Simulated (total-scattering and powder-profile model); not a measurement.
# Peak width and particle size: NaFeAs

NaFeAs, monoclinic, space group C2/m (No. 12), a = 6.808 Å, b = 3.933 Å, c = 19.374 Å and β = 90.0° (computed by DFT). The scattering of X-rays by spheres cut from this crystal, 2, 2.4 and 3.6 nm across, was summed over all pairs of atoms (Debye's formula). The particles keep the crystal's positions; real surfaces would relax.

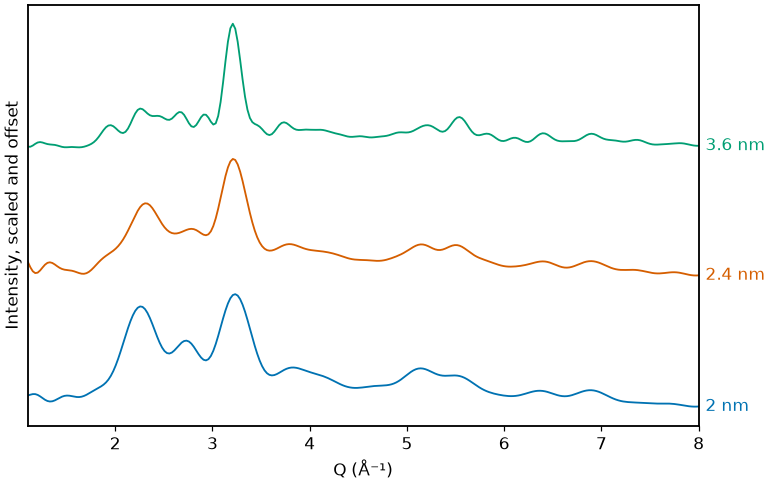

The strongest peak of the largest particle stands at 3.21 Å⁻¹. Its width at half height, counted from the valleys beside it, shrinks from 0.32 Å⁻¹ at 2 nm to 0.19 Å⁻¹ at 3.6 nm. A sphere of diameter D gives peaks about 7/D wide, 0.19 Å⁻¹ for 3.6 nm. The smallest particle has only 172 atoms, the largest 1139. With so few, the lines of the crystal become broad humps. Cut out around one atom, the smallest sphere doesn't have the crystal's composition either: it holds 59 As, 43 Fe and 70 Na atoms. Whether NaFeAs takes this structure at room conditions isn't tested here.
